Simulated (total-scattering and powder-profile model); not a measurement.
# Peak widths in the powder pattern of SiO₂: size and strain

SiO₂ in the orthorhombic space group Pnma; a = 7.538 Å, b = 12.967 Å and c = 13.525 Å (computed by DFT). The lines were simulated for Co Kα₁ and Kα₂ radiation with everything equal but the crystallites: large ones, ones of 30 nm and 20 nm, and ones with a microstrain of 0.1 %. The left panel shows the shape that the simulation gives one line, without its neighbours; the right one shows the widths of all lines. All widths are those of the Kα₁ line alone; the Kα₂ line beside it widens the peak that is measured.

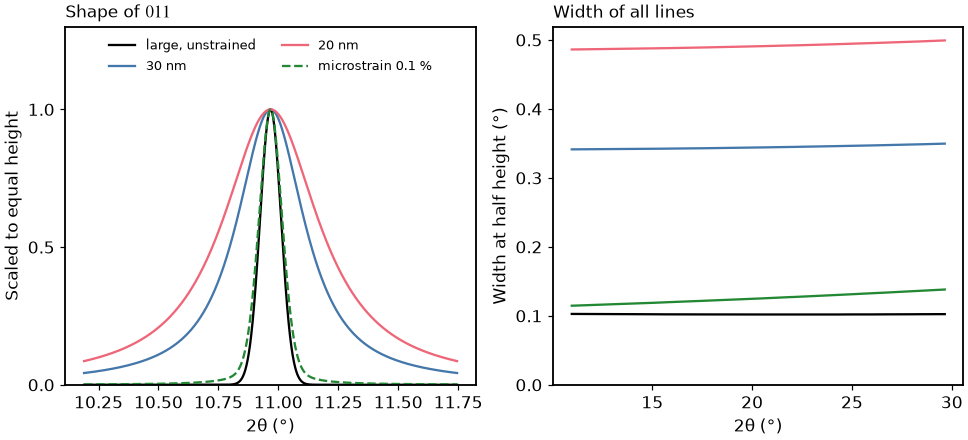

(011) at 11.0° is 0.103° wide for large, unstrained crystallites, which is the instrument's share, and 0.486° for crystallites of 20 nm. Scherrer's formula D = 0.9λ/(β cos θ), with the difference of 0.383° as β, gives 24 nm against the 20 nm put in; the two widths don't simply add, since the instrument's part is Gaussian and that of the size Lorentzian. Microstrain, a spread of the lattice constants, broadens lines by 4ε tan θ and so acts most at high angles, while the size broadens them by 1/cos θ, nearly evenly at low angles. That difference tells the two apart. SiO₂ normally takes another structure (P3₁21).
